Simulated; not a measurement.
# Al$_{12}$C: geometry relaxation (part 1 of 2)

The run: geometry relaxation of Al$_{12}$C (slab, 13 atoms in the cell). Method and program: DFT LDA, scalar-relativistic, plane waves, PAW, no spin polarisation.

The structure derives from an entry of the Crystallography Open Database. The input holds or restrains some coordinates. Forces given for the steps count only the free coordinates. Figures and captions count atoms from 1; the log counts them from 0 in places.

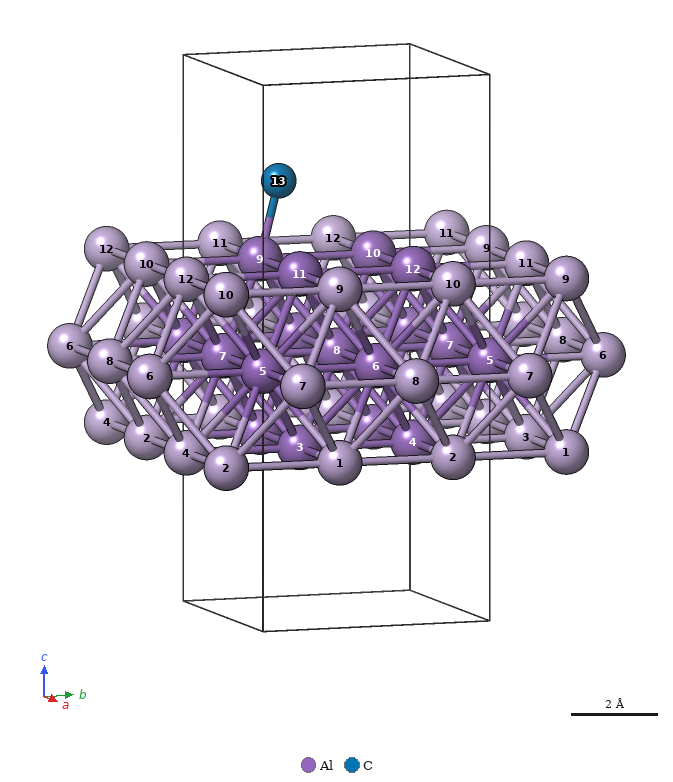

Fig. 1: The starting structure (ball-and-stick view of the cell of the calculation, with the vacuum cut short, seen slightly off an axis; neighbours outside the cell are drawn fainter; atoms are numbered from 1 in the order of the input). An atom can appear more than once, as a periodic image.

### The input
```yaml
crystal:
  lattice:
    - [5.6336864727, 0.0, 0.0]
    - [0.0, 5.6336864727, 0.0]
    - [0.0, 0.0, 19.6042970528]
  atoms:
    - { symbol: Al, position: [0.25, 0.25, 0.2040369001] }
    - { symbol: Al, position: [0.25, 0.75, 0.2040369001] }
    - { symbol: Al, position: [0.75, 0.25, 0.2040369001] }
    - { symbol: Al, position: [0.75, 0.75, 0.2040369001] }
    - { symbol: Al, position: [0.0, 0.0, 0.3086956402] }
    - { symbol: Al, position: [0.0, 0.5, 0.3086956402] }
    - { symbol: Al, position: [0.5, 0.0, 0.3086956402] }
    - { symbol: Al, position: [0.5, 0.5, 0.3086956402] }
    - { symbol: Al, position: [0.25, 0.25, 0.4133939121] }
    - { symbol: Al, position: [0.25, 0.75, 0.4133939121] }
    - { symbol: Al, position: [0.75, 0.25, 0.4133939121] }
    - { symbol: Al, position: [0.75, 0.75, 0.4133939121] }
    - { symbol: C, position: [0.25, 0.3333333333, 0.5063069116] }
basis:
  ecutwfc: 420
kpoints:
  mp_grid: { grid: [5, 5, 1] }
hamiltonian:
  xc: lda
scf:
  occupations: { method: gaussian, width: 0.1 }
output:
  forces: true
  eigenvalues: true
relax:
  adjacent_minimum: "off"
  f_tol: 0.025
  max_steps: 16
  constraints:
    - { sites: [0, 1, 2, 3, 4, 5, 6, 7, 8, 9, 10, 11] }
    - { sites: [12], fix: xy }
efield:
  axis: 3
  dipole_correction: true
  ramp_width: 0.04
```

Command:
```bash
dft run input.yaml --threads 4 --pin off --max-ram 12288MiB --backend cpu --events-out ev --progress --plain --runs-dir out
```

### Output
```
Engine: dft, aarch64-unknown-linux-gnu
Pseudopotentials: kind: paw
Pseudopotential: Al, paw, valence charge 3, recommended cutoff 420 eV (normal), Al.paw
Pseudopotential: C, paw, valence charge 4, recommended cutoff 420 eV (normal), C.paw
Functional definition: SPW92
  exchange = slater_x
  correlation = pw_c
Crystal: 13 atoms, lattice volume = 622.209 Å³
Basis set: ecut = 420 eV, 12149 PW (Γ)
Bands: 33, of which v1, the nominal top of the filled ones, is band 20 counted from 1 (19 counted from 0)
Symmetry: 2 space group operations
Space group: Pm (ITA 6), of the structure as read, at distance tolerance 8.5e-5 Å
k-points: 9 of 25 (time reversal used)
Non-local potential: Al, projectors of the file, l = 0: 2, l = 1: 2, l = 2: 1
Non-local potential: C, projectors of the file, l = 0: 2, l = 1: 2, l = 2: 1
PAW form: soft (Blöchl's): semilocal exchange-correlation on the pseudo side does not see the compensation charge
PAW frozen core: Al, regenerated for the run's functional, and the local potential with it (the file was generated under x = pbe(κ = 0.804, μ = 0.2195149727645171), c = pbe(β = 0.06672455060314922))
PAW frozen core: C, regenerated for the run's functional, and the local potential with it (the file was generated under x = pbe(κ = 0.804, μ = 0.2195149727645171), c = pbe(β = 0.06672455060314922))
PAW one-centre angular grid: Al, 110 points (default); XC on 64 Gauss nodes
PAW one-centre angular grid: C, 110 points (default); XC on 64 Gauss nodes
Initial density: superposition of atomic densities (neutral atoms: chi_scale 0, normalization atom), corrected by the library's trained network
Initial wavefunctions: pseudopotential atomic-orbital guess
Functional: x = slater, c = lda
SCF iter   1: F=—  HF=-6387.917015 eV  |F-HF|=—  |Δ(HF+E_count)|=         —  Δρ=9.47e-3  dr2=3.72e0  ethr=1.77e-3  p=-0.335 e·Å  D=-9.75e-2 V/Å  ΔV_dip=1.91 eV  dr2_dipole=1.32e0  V_vac-E_F(+/−)=6.16/4.25 eV  ⟨swp⟩=10.1  Hψ=1872  notcnv=0
efield: sawtooth ramp at fractional position 0.8352 (placed from the atoms, in the widest stretch of the axis that holds none; the zero of the levels goes with the place), width 0.0400; the density the first Hamiltonian is built on has a dipole p = -0.335 e·Å; the dipole correction subtracts the counter field D = -9.75e-2 V/Å, which shifts the + side's vacuum level by +1.91 eV against the − side's; the planar-averaged density in the ramp window peaks in size at 1.0e-4 e/Å³
preconditioner: auto → LDOS  [metal: Δε(μ)=0.073 eV  Ē_g=5.986 eV  σ=0.100 eV  W_gap=0.37  n_scr=66 (ndim 8)  ℏωp=9.4 eV  f_vac=0.513  D(μ)=4.54/eV (n_scr^D=10)  β→1.0]
SCF iter   2: F=—  HF=-6387.792373 eV  |F-HF|=—  |Δ(HF+E_count)|=   1.25e-1  Δρ=5.17e-3  dr2=5.86e-1  ethr=1.77e-3  p=-0.270 e·Å  D=-7.84e-2 V/Å  ΔV_dip=1.54 eV  dr2_dipole=1.84e-1  V_vac-E_F(+/−)=6.18/4.65 eV  ⟨swp⟩=2.2  Hψ=442  notcnv=0  defer=43
SCF iter   3: F=—  HF=-6387.750832 eV  |F-HF|=—  |Δ(HF+E_count)|=   4.15e-2  Δρ=1.45e-3  dr2=4.19e-2  ethr=1.47e-3  p=-0.288 e·Å  D=-8.38e-2 V/Å  ΔV_dip=1.64 eV  dr2_dipole=8.35e-3  V_vac-E_F(+/−)=6.23/4.59 eV  ⟨swp⟩=2.0  Hψ=290  notcnv=0  defer=48
SCF iter   4: F=—  HF=-6387.751313 eV  |F-HF|=—  |Δ(HF+E_count)|=   4.81e-4  Δρ=4.51e-4  dr2=4.64e-3  ethr=1.05e-4  p=-0.291 e·Å  D=-8.45e-2 V/Å  ΔV_dip=1.66 eV  dr2_dipole=9.50e-4  V_vac-E_F(+/−)=6.27/4.61 eV  ⟨swp⟩=1.3  Hψ=310  notcnv=0  defer=48
SCF iter   5: F=—  HF=-6387.751182 eV  |F-HF|=—  |Δ(HF+E_count)|=   1.31e-4  Δρ=1.22e-4  dr2=1.10e-4  ethr=1.16e-5  p=-0.292 e·Å  D=-8.48e-2 V/Å  ΔV_dip=1.66 eV  dr2_dipole=4.89e-7  V_vac-E_F(+/−)=6.27/4.61 eV  ⟨swp⟩=2.1  Hψ=407  notcnv=0  defer=41
SCF iter   6: F=-6387.751212 eV  HF=-6387.751214 eV  |F-HF|=2.01e-6  |Δ(HF+E_count)|=   3.21e-5  Δρ=3.64e-5  dr2=1.23e-5  ethr=3.91e-8  p=-0.292 e·Å  D=-8.50e-2 V/Å  ΔV_dip=1.67 eV  dr2_dipole=1.93e-6  V_vac-E_F(+/−)=6.28/4.61 eV  ⟨swp⟩=16.8  Hψ=2119  notcnv=0
SCF 1 converged in 6 iterations: F = -6387.751212 eV  dr2 = 1.23e-5
  greatest PAW one-centre occupation: 0.737 electrons in one spin orbital (limit 2), on the C atom at site 12 (counted from 0), in its partial waves of l = 0
relax step   1: F+E_penalty+E_count = -6387.75121207 eV  Δ(F+E_penalty+E_count) = +0.000e0 eV  max|allowed force component| = 1.650e-1 eV/Å  Δτ_max = 0.0000 Å  (6 SCF iters, dr2 threshold 1.56e-5 eV, accepted)
Initial density: handed on by an earlier stage of this run
Initial wavefunctions: those handed on with the density
iter 1 solved again at ethr=1.05e-5 eV; its pass at ethr=3.10e-3 eV (dr2=4.21e-3 eV) is discarded
SCF iter   1: F=—  HF=-6387.752096 eV  |F-HF|=—  |Δ(HF+E_count)|=         —  Δρ=3.96e-4  dr2=4.20e-3  ethr=1.05e-5  p=-0.292 e·Å  D=-8.50e-2 V/Å  ΔV_dip=1.67 eV  dr2_dipole=1.14e-3  V_vac-E_F(+/−)=6.28/4.62 eV  ⟨swp⟩=1.0  Hψ=810  notcnv=0
efield: sawtooth ramp at fractional position 0.8352 (handed on by an earlier solve), width 0.0400; the density the first Hamiltonian is built on has a dipole p = -0.292 e·Å; the dipole correction subtracts the counter field D = -8.50e-2 V/Å, which shifts the + side's vacuum level by +1.67 eV against the − side's; the planar-averaged density in the ramp window peaks in size at 1.5e-6 e/Å³
preconditioner: auto → LDOS  [metal: Δε(μ)=0.058 eV  Ē_g=5.974 eV  σ=0.100 eV  W_gap=0.32  n_scr=66 (ndim 8)  ℏωp=9.4 eV  f_vac=0.511  D(μ)=5.32/eV (n_scr^D=18)  β→1.0]
SCF iter   2: F=—  HF=-6387.751895 eV  |F-HF|=—  |Δ(HF+E_count)|=   2.01e-4  Δρ=1.57e-4  dr2=2.48e-4  ethr=1.05e-5  p=-0.293 e·Å  D=-8.53e-2 V/Å  ΔV_dip=1.67 eV  dr2_dipole=2.28e-5  V_vac-E_F(+/−)=6.28/4.61 eV  ⟨swp⟩=1.1  Hψ=248  notcnv=0
SCF iter   3: F=—  HF=-6387.751880 eV  |F-HF|=—  |Δ(HF+E_count)|=   1.49e-5  Δρ=5.85e-5  dr2=5.71e-5  ethr=6.21e-7  p=-0.293 e·Å  D=-8.52e-2 V/Å  ΔV_dip=1.67 eV  dr2_dipole=7.61e-6  V_vac-E_F(+/−)=6.28/4.61 eV  ⟨swp⟩=2.0  Hψ=416  notcnv=0
SCF iter   4: F=—  HF=-6387.751877 eV  |F-HF|=—  |Δ(HF+E_count)|=   2.90e-6  Δρ=1.35e-5  dr2=3.82e-6  ethr=1.43e-7  p=-0.293 e·Å  D=-8.52e-2 V/Å  ΔV_dip=1.67 eV  dr2_dipole=6.29e-7  V_vac-E_F(+/−)=6.28/4.61 eV  ⟨swp⟩=1.4  Hψ=304  notcnv=0
SCF iter   5: F=-6387.751878 eV  HF=-6387.751878 eV  |F-HF|=3.99e-9  |Δ(HF+E_count)|=   4.06e-7  Δρ=2.60e-6  dr2=7.20e-8  ethr=4.25e-9  p=-0.293 e·Å  D=-8.51e-2 V/Å  ΔV_dip=1.67 eV  dr2_dipole=1.62e-11  V_vac-E_F(+/−)=6.28/4.61 eV  ⟨swp⟩=10.2  Hψ=1503  notcnv=0
SCF 2 converged in 5 iterations: F = -6387.751878 eV  dr2 = 7.20e-8
  greatest PAW one-centre occupation: 0.736 electrons in one spin orbital (limit 2), on the C atom at site 12 (counted from 0), in its partial waves of l = 0
relax step   2: F+E_penalty+E_count = -6387.75187768 eV  Δ(F+E_penalty+E_count) = -6.656e-4 eV  max|allowed force component| = 7.924e-2 eV/Å  Δτ_max = 0.0054 Å  (5 SCF iters, dr2 threshold 1.70e-6 eV, accepted)
SCF iter   1: F=—  HF=-6387.752254 eV  |F-HF|=—  |Δ(HF+E_count)|=         —  Δρ=3.68e-4  dr2=3.44e-3  ethr=8.79e-5  p=-0.293 e·Å  D=-8.51e-2 V/Å  ΔV_dip=1.67 eV  dr2_dipole=8.81e-4  V_vac-E_F(+/−)=6.28/4.61 eV  ⟨swp⟩=1.0  Hψ=441  notcnv=0
efield: sawtooth ramp at fractional position 0.8352 (handed on by an earlier solve), width 0.0400; the density the first Hamiltonian is built on has a dipole p = -0.293 e·Å; the dipole correction subtracts the counter field D = -8.51e-2 V/Å, which shifts the + side's vacuum level by +1.67 eV against the − side's; the planar-averaged density in the ramp window peaks in size at 1.6e-6 e/Å³
preconditioner: auto → LDOS  [metal: Δε(μ)=0.057 eV  Ē_g=5.975 eV  σ=0.100 eV  W_gap=0.31  n_scr=66 (ndim 8)  ℏωp=9.4 eV  f_vac=0.511  D(μ)=5.31/eV (n_scr^D=18)  β→1.0]
SCF iter   2: F=—  HF=-6387.752080 eV  |F-HF|=—  |Δ(HF+E_count)|=   1.74e-4  Δρ=1.32e-4  dr2=1.57e-4  ethr=8.60e-6  p=-0.293 e·Å  D=-8.53e-2 V/Å  ΔV_dip=1.67 eV  dr2_dipole=1.11e-5  V_vac-E_F(+/−)=6.28/4.61 eV  ⟨swp⟩=1.0  Hψ=369  notcnv=0
SCF iter   3: F=—  HF=-6387.752083 eV  |F-HF|=—  |Δ(HF+E_count)|=   3.19e-6  Δρ=5.74e-5  dr2=5.39e-5  ethr=3.93e-7  p=-0.293 e·Å  D=-8.53e-2 V/Å  ΔV_dip=1.67 eV  dr2_dipole=6.68e-6  V_vac-E_F(+/−)=6.28/4.61 eV  ⟨swp⟩=2.0  Hψ=418  notcnv=0
SCF iter   4: F=—  HF=-6387.752072 eV  |F-HF|=—  |Δ(HF+E_count)|=   1.11e-5  Δρ=1.71e-5  dr2=5.42e-6  ethr=1.35e-7  p=-0.293 e·Å  D=-8.52e-2 V/Å  ΔV_dip=1.67 eV  dr2_dipole=7.68e-7  V_vac-E_F(+/−)=6.28/4.61 eV  ⟨swp⟩=1.2  Hψ=265  notcnv=0
SCF iter   5: F=-6387.752072 eV  HF=-6387.752072 eV  |F-HF|=3.82e-8  |Δ(HF+E_count)|=   8.08e-8  Δρ=2.80e-6  dr2=9.54e-8  ethr=2.50e-10  p=-0.293 e·Å  D=-8.52e-2 V/Å  ΔV_dip=1.67 eV  dr2_dipole=4.08e-9  V_vac-E_F(+/−)=6.28/4.61 eV  ⟨swp⟩=10.1  Hψ=1781  notcnv=0
SCF 3 converged in 5 iterations: F = -6387.752072 eV  dr2 = 9.54e-8
relax step   3: F+E_penalty+E_count = -6387.75207199 eV  Δ(F+E_penalty+E_count) = -1.943e-4 eV  max|allowed force component| = 3.500e-4 eV/Å  Δτ_max = 0.0049 Å  (5 SCF iters, accepted)
```

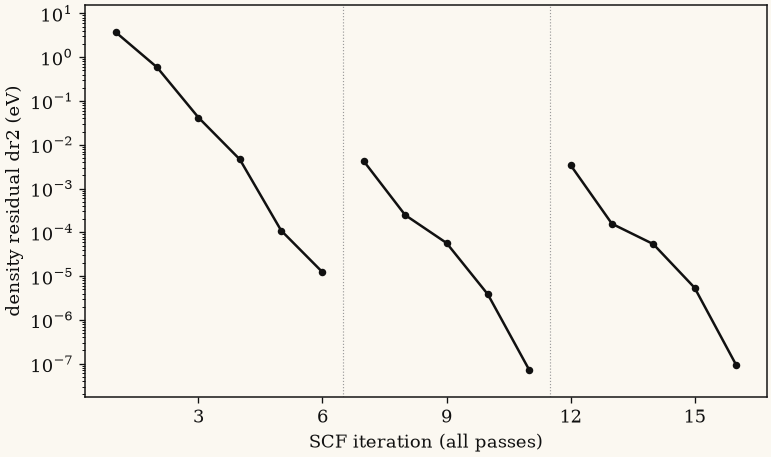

Fig. 2: Convergence of the self-consistent field: density residual dr2 against the SCF iteration. The dotted lines part the SCF passes of the relaxation: geometry steps, rejected trials and re-solves on a re-selected basis. The passes take 6, 5 and 5 iterations.

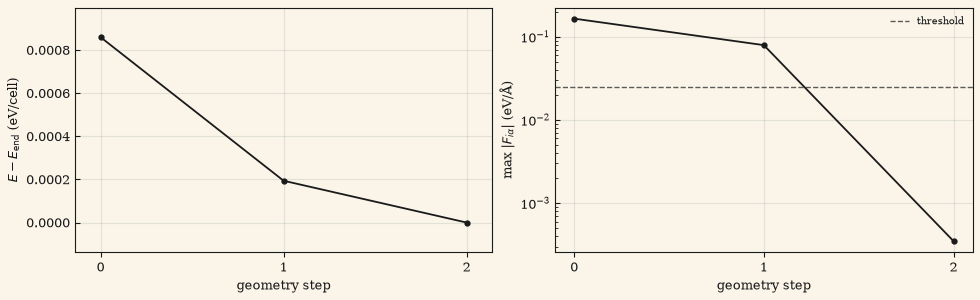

Fig. 3: Progress of the restrained relaxation, step by step (the first geometry is step 0 here and step 1 in the log). The largest move is that of C13, 0.010 Å. Al stays in place. The cell stays as it was. Among the contacts that change: Al9–C13 1.881 → 1.871 Å. Over 2 geometry steps the energy falls by 0.9 meV per cell of the calculation. The largest force component goes from 0.16 to 0.00035 eV/Å. (Atoms are counted from 1 in the order of the input.)

Run time: the LDA relaxation behind this (13 atoms in its input) took 23 s of wall time on 4 threads of Arm Neoverse N1, with a peak memory of 0.83 GiB. The host was shared with other jobs. The program was a development build.
